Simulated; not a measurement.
# TiSiH₂ (quintet): B3LYP, r2SCANh over a scan of the distance Ti1–Si2, def2-SVP, part 2 of 2

Gaussian basis; def2-SVP, all electrons in the functionals. The steps go on from the part before.

## Step 15: r2SCANh, 2.493 Å

in.yaml

```yaml
crystal:
  periodic: [false, false, false]
  atoms:
    - {symbol: Ti, position_ang: [0.000000, 0.000000, 0.876466]}
    - {symbol: Si, position_ang: [0.000000, 0.000000, -1.616810]}
    - {symbol: H, position_ang: [0.000000, 1.527869, 1.713949]}
    - {symbol: H, position_ang: [0.000000, -1.527869, 1.713949]}
basis:
  gaussian: {orbitals: def2-SVP}
magnetization: {spin_polarized: true, initial_magnetization: 4}
hamiltonian: {xc: {name: r2SCANh}}
```

Command:

```console
dft run in.yaml --threads 1 --pin off --events-out ev --progress --plain --max-ram 2393MiB
```

The program printed, shortened:

```text
Functional definition: r2SCANh
  name "r2SCANh"
  cite "Bursch, Neugebauer, Ehlert & Grimme, J. Chem. Phys. 156, 134105 (2022) doi:10.1063/5.0086040"
  cite "Furness, Kaplan, Ning, Perdew & Sun, J. Phys. Chem. Lett. 11, 8208 (2020) doi:10.1021/acs.jpclett.0c02405"
  cite "Furness, Kaplan, Ning, Perdew & Sun, J. Phys. Chem. Lett. 11, 9248 (2020) doi:10.1021/acs.jpclett.0c03077"
  parent r2scan
[...]
622 factors; integrals over basis functions are off by at most 1.0e-3 eV
[...]
mean field -31013.07970843 eV, -1139.7096578645 hartree, gradient 6.4e-6 eV, S^2 6.032340; 3 other end points of the search recorded, 0 dependent functions left out
reference -31013.07972652 eV, -1139.7096585293 hartree; 21, 17 occupied and 38, 42 virtual orbitals, 622 factors
Total energy: -31013.07972652 eV, -1139.7096585293 hartree
```

It took 12 s on 1 thread of Intel Xeon 6975P-C, shared host.

From the report: ⟨S²⟩ of the determinant 6.032 (pure quintet: 6.00).

## Step 16: r2SCANh, 2.708 Å

in.yaml

```yaml
crystal:
  periodic: [false, false, false]
  atoms:
    - {symbol: Ti, position_ang: [0.000000, 0.000000, 0.953813]}
    - {symbol: Si, position_ang: [0.000000, 0.000000, -1.754187]}
    - {symbol: H, position_ang: [0.000000, 1.527869, 1.791296]}
    - {symbol: H, position_ang: [0.000000, -1.527869, 1.791296]}
basis:
  gaussian: {orbitals: def2-SVP}
magnetization: {spin_polarized: true, initial_magnetization: 4}
hamiltonian: {xc: {name: r2SCANh}}
```

The command is unchanged.

The program printed, shortened:

```text
Functional definition: r2SCANh
  name "r2SCANh"
  cite "Bursch, Neugebauer, Ehlert & Grimme, J. Chem. Phys. 156, 134105 (2022) doi:10.1063/5.0086040"
  cite "Furness, Kaplan, Ning, Perdew & Sun, J. Phys. Chem. Lett. 11, 8208 (2020) doi:10.1021/acs.jpclett.0c02405"
  cite "Furness, Kaplan, Ning, Perdew & Sun, J. Phys. Chem. Lett. 11, 9248 (2020) doi:10.1021/acs.jpclett.0c03077"
  parent r2scan
[...]
622 factors; integrals over basis functions are off by at most 1.0e-3 eV
[...]
mean field -31012.95469625 eV, -1139.7050637513 hartree, gradient 3.0e-6 eV, S^2 6.034683; 3 other end points of the search recorded, 0 dependent functions left out
reference -31012.95471405 eV, -1139.7050644058 hartree; 21, 17 occupied and 38, 42 virtual orbitals, 622 factors
Total energy: -31012.95471405 eV, -1139.7050644058 hartree
```

It took 13 s on 1 thread of Intel Xeon 6975P-C, shared host.

From the report: ⟨S²⟩ of the determinant 6.035 (pure quintet: 6.00).

From 2.493 Å: +12.1 kJ/mol.

## Step 17: r2SCANh, 3.046 Å

in.yaml

```yaml
crystal:
  periodic: [false, false, false]
  atoms:
    - {symbol: Ti, position_ang: [0.000000, 0.000000, 1.075566]}
    - {symbol: Si, position_ang: [0.000000, 0.000000, -1.970434]}
    - {symbol: H, position_ang: [0.000000, 1.527869, 1.913049]}
    - {symbol: H, position_ang: [0.000000, -1.527869, 1.913049]}
basis:
  gaussian: {orbitals: def2-SVP}
magnetization: {spin_polarized: true, initial_magnetization: 4}
hamiltonian: {xc: {name: r2SCANh}}
```

Launched as before.

The program printed, shortened:

```text
Functional definition: r2SCANh
  name "r2SCANh"
  cite "Bursch, Neugebauer, Ehlert & Grimme, J. Chem. Phys. 156, 134105 (2022) doi:10.1063/5.0086040"
  cite "Furness, Kaplan, Ning, Perdew & Sun, J. Phys. Chem. Lett. 11, 8208 (2020) doi:10.1021/acs.jpclett.0c02405"
  cite "Furness, Kaplan, Ning, Perdew & Sun, J. Phys. Chem. Lett. 11, 9248 (2020) doi:10.1021/acs.jpclett.0c03077"
  parent r2scan
[...]
622 factors; integrals over basis functions are off by at most 1.0e-3 eV
[...]
mean field -31012.48909699 eV, -1139.6879532943 hartree, gradient 3.1e-6 eV, S^2 6.037938; 13 other end points of the search recorded, 0 dependent functions left out
reference -31012.48911345 eV, -1139.6879538990 hartree; 21, 17 occupied and 38, 42 virtual orbitals, 622 factors
Total energy: -31012.48911345 eV, -1139.6879538990 hartree
```

Run time: 30 s. Hardware: 1 thread of Intel Xeon 6975P-C, shared host.

From the report: ⟨S²⟩ of the determinant 6.038 (pure quintet: 6.00).

From 2.493 Å: +57.0 kJ/mol.

## Step 18: r2SCANh, 3.417 Å

in.yaml

```yaml
crystal:
  periodic: [false, false, false]
  atoms:
    - {symbol: Ti, position_ang: [0.000000, 0.000000, 1.209207]}
    - {symbol: Si, position_ang: [0.000000, 0.000000, -2.207793]}
    - {symbol: H, position_ang: [0.000000, 1.527869, 2.046690]}
    - {symbol: H, position_ang: [0.000000, -1.527869, 2.046690]}
basis:
  gaussian: {orbitals: def2-SVP}
magnetization: {spin_polarized: true, initial_magnetization: 4}
hamiltonian: {xc: {name: r2SCANh}}
```

Same command.

The program printed, shortened:

```text
Functional definition: r2SCANh
  name "r2SCANh"
  cite "Bursch, Neugebauer, Ehlert & Grimme, J. Chem. Phys. 156, 134105 (2022) doi:10.1063/5.0086040"
  cite "Furness, Kaplan, Ning, Perdew & Sun, J. Phys. Chem. Lett. 11, 8208 (2020) doi:10.1021/acs.jpclett.0c02405"
  cite "Furness, Kaplan, Ning, Perdew & Sun, J. Phys. Chem. Lett. 11, 9248 (2020) doi:10.1021/acs.jpclett.0c03077"
  parent r2scan
[...]
622 factors; integrals over basis functions are off by at most 1.0e-3 eV
[...]
mean field -31011.94873006 eV, -1139.6680951757 hartree, gradient 3.5e-6 eV, S^2 6.039709; 22 other end points of the search recorded, 0 dependent functions left out
reference -31011.94874428 eV, -1139.6680956984 hartree; 21, 17 occupied and 38, 42 virtual orbitals, 622 factors
Total energy: -31011.94874428 eV, -1139.6680956984 hartree
```

Run time: 40 s. Hardware: 1 thread of Intel Xeon 6975P-C, shared host.

From the report: ⟨S²⟩ of the determinant 6.040 (pure quintet: 6.00).

From 2.493 Å: +109.1 kJ/mol.

## Step 19: r2SCANh, 4.070 Å

in.yaml

```yaml
crystal:
  periodic: [false, false, false]
  atoms:
    - {symbol: Ti, position_ang: [0.000000, 0.000000, 1.444428]}
    - {symbol: Si, position_ang: [0.000000, 0.000000, -2.625572]}
    - {symbol: H, position_ang: [0.000000, 1.527869, 2.281911]}
    - {symbol: H, position_ang: [0.000000, -1.527869, 2.281911]}
basis:
  gaussian: {orbitals: def2-SVP}
magnetization: {spin_polarized: true, initial_magnetization: 4}
hamiltonian: {xc: {name: r2SCANh}}
```

Same command.

The program printed, shortened:

```text
Functional definition: r2SCANh
  name "r2SCANh"
  cite "Bursch, Neugebauer, Ehlert & Grimme, J. Chem. Phys. 156, 134105 (2022) doi:10.1063/5.0086040"
  cite "Furness, Kaplan, Ning, Perdew & Sun, J. Phys. Chem. Lett. 11, 8208 (2020) doi:10.1021/acs.jpclett.0c02405"
  cite "Furness, Kaplan, Ning, Perdew & Sun, J. Phys. Chem. Lett. 11, 9248 (2020) doi:10.1021/acs.jpclett.0c03077"
  parent r2scan
[...]
624 factors; integrals over basis functions are off by at most 1.0e-3 eV
[...]
mean field -31011.36569485 eV, -1139.6466690270 hartree, gradient 7.2e-6 eV, S^2 6.038333; 17 other end points of the search recorded, 0 dependent functions left out
reference -31011.36570791 eV, -1139.6466695071 hartree; 21, 17 occupied and 38, 42 virtual orbitals, 624 factors
Total energy: -31011.36570791 eV, -1139.6466695071 hartree
```

Run time: 84 s. Hardware: 1 thread of Intel Xeon 6975P-C, shared host.

From the report: ⟨S²⟩ of the determinant 6.038 (pure quintet: 6.00).

From 2.493 Å: +165.4 kJ/mol.

## Step 20: r2SCANh, 4.717 Å

in.yaml

```yaml
crystal:
  periodic: [false, false, false]
  atoms:
    - {symbol: Ti, position_ang: [0.000000, 0.000000, 1.677488]}
    - {symbol: Si, position_ang: [0.000000, 0.000000, -3.039512]}
    - {symbol: H, position_ang: [0.000000, 1.527869, 2.514971]}
    - {symbol: H, position_ang: [0.000000, -1.527869, 2.514971]}
basis:
  gaussian: {orbitals: def2-SVP}
magnetization: {spin_polarized: true, initial_magnetization: 4}
hamiltonian: {xc: {name: r2SCANh}}
```

Same command.

The program printed, shortened:

```text
Functional definition: r2SCANh
  name "r2SCANh"
  cite "Bursch, Neugebauer, Ehlert & Grimme, J. Chem. Phys. 156, 134105 (2022) doi:10.1063/5.0086040"
  cite "Furness, Kaplan, Ning, Perdew & Sun, J. Phys. Chem. Lett. 11, 8208 (2020) doi:10.1021/acs.jpclett.0c02405"
  cite "Furness, Kaplan, Ning, Perdew & Sun, J. Phys. Chem. Lett. 11, 9248 (2020) doi:10.1021/acs.jpclett.0c03077"
  parent r2scan
[...]
624 factors; integrals over basis functions are off by at most 1.0e-3 eV
[...]
mean field -31011.15540558 eV, -1139.6389410390 hartree, gradient 7.9e-6 eV, S^2 6.037044; 23 other end points of the search recorded, 0 dependent functions left out
reference -31011.15542226 eV, -1139.6389416521 hartree; 21, 17 occupied and 38, 42 virtual orbitals, 624 factors
Total energy: -31011.15542226 eV, -1139.6389416521 hartree
```

Run time: 2 min. Hardware: 1 thread of Intel Xeon 6975P-C, shared host.

From the report: ⟨S²⟩ of the determinant 6.037 (pure quintet: 6.00).

From 2.493 Å: +185.7 kJ/mol.

## Step 21: r2SCANh, 5.599 Å

in.yaml

```yaml
crystal:
  periodic: [false, false, false]
  atoms:
    - {symbol: Ti, position_ang: [0.000000, 0.000000, 0.981009]}
    - {symbol: Si, position_ang: [0.000000, 0.000000, -4.617992]}
    - {symbol: H, position_ang: [0.000000, 1.527869, 1.818492]}
    - {symbol: H, position_ang: [0.000000, -1.527869, 1.818492]}
basis:
  gaussian: {orbitals: def2-SVP}
magnetization: {spin_polarized: true, initial_magnetization: 4}
hamiltonian: {xc: {name: r2SCANh}}
```

Same command.

The program printed, shortened:

```text
Functional definition: r2SCANh
  name "r2SCANh"
  cite "Bursch, Neugebauer, Ehlert & Grimme, J. Chem. Phys. 156, 134105 (2022) doi:10.1063/5.0086040"
  cite "Furness, Kaplan, Ning, Perdew & Sun, J. Phys. Chem. Lett. 11, 8208 (2020) doi:10.1021/acs.jpclett.0c02405"
  cite "Furness, Kaplan, Ning, Perdew & Sun, J. Phys. Chem. Lett. 11, 9248 (2020) doi:10.1021/acs.jpclett.0c03077"
  parent r2scan
[...]
624 factors; integrals over basis functions are off by at most 1.0e-3 eV
[...]
mean field -31011.09887016 eV, -1139.6368634007 hartree, gradient 4.4e-6 eV, S^2 6.035660; 14 other end points of the search recorded, 0 dependent functions left out
reference -31011.09889089 eV, -1139.6368641623 hartree; 21, 17 occupied and 38, 42 virtual orbitals, 624 factors
Total energy: -31011.09889089 eV, -1139.6368641623 hartree
```

It took 2.1 min on 1 thread of Intel Xeon 6975P-C, shared host.

From the report: ⟨S²⟩ of the determinant 6.036 (pure quintet: 6.00).

From 2.493 Å: +191.1 kJ/mol.

## Step 22: r2SCANh, 6.886 Å

in.yaml

```yaml
crystal:
  periodic: [false, false, false]
  atoms:
    - {symbol: Ti, position_ang: [0.000000, 0.000000, 1.302759]}
    - {symbol: Si, position_ang: [0.000000, 0.000000, -5.583242]}
    - {symbol: H, position_ang: [0.000000, 1.527869, 2.140242]}
    - {symbol: H, position_ang: [0.000000, -1.527869, 2.140242]}
basis:
  gaussian: {orbitals: def2-SVP}
magnetization: {spin_polarized: true, initial_magnetization: 4}
hamiltonian: {xc: {name: r2SCANh}}
```

Same command.

The program printed, shortened:

```text
Functional definition: r2SCANh
  name "r2SCANh"
  cite "Bursch, Neugebauer, Ehlert & Grimme, J. Chem. Phys. 156, 134105 (2022) doi:10.1063/5.0086040"
  cite "Furness, Kaplan, Ning, Perdew & Sun, J. Phys. Chem. Lett. 11, 8208 (2020) doi:10.1021/acs.jpclett.0c02405"
  cite "Furness, Kaplan, Ning, Perdew & Sun, J. Phys. Chem. Lett. 11, 9248 (2020) doi:10.1021/acs.jpclett.0c03077"
  parent r2scan
[...]
624 factors; integrals over basis functions are off by at most 1.0e-3 eV
[...]
mean field -31011.08274287 eV, -1139.6362707335 hartree, gradient 2.5e-6 eV, S^2 6.035940; 27 other end points of the search recorded, 0 dependent functions left out
reference -31011.08276547 eV, -1139.6362715640 hartree; 21, 17 occupied and 38, 42 virtual orbitals, 624 factors
Total energy: -31011.08276547 eV, -1139.6362715640 hartree
```

Run time: 3.1 min. Hardware: 1 thread of Intel Xeon 6975P-C, shared host.

From the report: ⟨S²⟩ of the determinant 6.036 (pure quintet: 6.00).

From 2.493 Å: +192.7 kJ/mol.

## Step 23: r2SCANh, 8.593 Å

in.yaml

```yaml
crystal:
  periodic: [false, false, false]
  atoms:
    - {symbol: Ti, position_ang: [0.000000, 0.000000, 1.729508]}
    - {symbol: Si, position_ang: [0.000000, 0.000000, -6.863492]}
    - {symbol: H, position_ang: [0.000000, 1.527869, 2.566992]}
    - {symbol: H, position_ang: [0.000000, -1.527869, 2.566992]}
basis:
  gaussian: {orbitals: def2-SVP}
magnetization: {spin_polarized: true, initial_magnetization: 4}
hamiltonian: {xc: {name: r2SCANh}}
```

Same command.

The program printed, shortened:

```text
Functional definition: r2SCANh
  name "r2SCANh"
  cite "Bursch, Neugebauer, Ehlert & Grimme, J. Chem. Phys. 156, 134105 (2022) doi:10.1063/5.0086040"
  cite "Furness, Kaplan, Ning, Perdew & Sun, J. Phys. Chem. Lett. 11, 8208 (2020) doi:10.1021/acs.jpclett.0c02405"
  cite "Furness, Kaplan, Ning, Perdew & Sun, J. Phys. Chem. Lett. 11, 9248 (2020) doi:10.1021/acs.jpclett.0c03077"
  parent r2scan
[...]
624 factors; integrals over basis functions are off by at most 1.0e-3 eV
[...]
mean field -31011.07745468 eV, -1139.6360763961 hartree, gradient 7.3e-6 eV, S^2 6.036008; 19 other end points of the search recorded, 0 dependent functions left out
reference -31011.07747839 eV, -1139.6360772677 hartree; 21, 17 occupied and 38, 42 virtual orbitals, 624 factors
Total energy: -31011.07747839 eV, -1139.6360772677 hartree
```

Wall time 2.1 min (1 thread of Intel Xeon 6975P-C, shared host).

From the report: ⟨S²⟩ of the determinant 6.036 (pure quintet: 6.00).

From 2.493 Å: +193.2 kJ/mol.

## Step 24: The comparison

No level is safe as a reference over these points; UCCSD(T) serves as a yardstick only. It comes from earlier runs at the same points. Energies in kJ/mol, counted from 2.493 Å; blanks weren't run or aren't comparable.

| level | 2.040 Å | 2.251 Å | 2.493 Å | 2.708 Å | 3.046 Å | 3.417 Å | 4.070 Å | 4.717 Å | 5.599 Å | 6.886 Å | 8.593 Å |
| --- | --- | --- | --- | --- | --- | --- | --- | --- | --- | --- | --- |
| UCCSD(T) | 150.9 | 37.0 | 0.0 | 9.9 | 56.8 | 113.8 | 149.1 | 152.4 | 155.0 | 156.6 | 157.3 |
| B3LYP | 130.3 | 30.0 | 0.0 | 10.6 | 52.8 | 101.1 | 146.0 | 159.3 | 162.0 | 163.0 | 163.5 |
| r2SCANh | 129.4 | 29.2 | 0.0 | 12.1 | 57.0 | 109.1 | 165.4 | 185.7 | 191.1 | 192.7 | 193.2 |

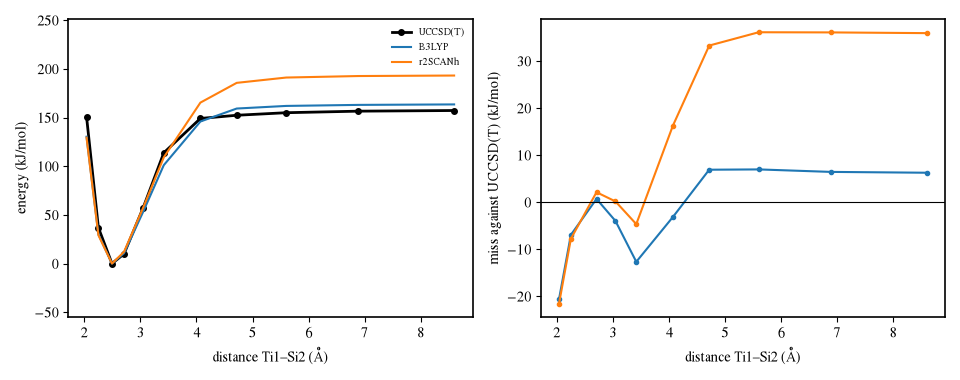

Left: the curves (the axis may cut off levels that run far away). Right: misses against UCCSD(T), in the same colours.

Largest miss and mean time a point (UCCSD(T) took 44 s a point; shared hosts):

| level | largest miss (kJ/mol) | where | time a point |
| --- | --- | --- | --- |
| B3LYP | -20.6 | 2.040 Å | 24 s |
| r2SCANh | +36.1 | 5.599 Å | 68 s |

## Step 25: What came out

The summary covers parts 1 to 2.

| quantity | value |
| --- | --- |
| span of the UCCSD(T) curve | 157.3 kJ/mol |
| largest miss, B3LYP | -20.6 kJ/mol (2.040 Å) |
| largest miss, r2SCANh | +36.1 kJ/mol (5.599 Å) |

Of the functionals, B3LYP keep the smallest largest miss at the points compared (at most 20.6 kJ/mol) and r2SCANh strays most (36.1 kJ/mol, at 5.599 Å). Functionals and the yardstick converge differently with the basis, so part of each miss in def2-SVP is the basis. The yardstick itself may be off where one determinant is a poor start.
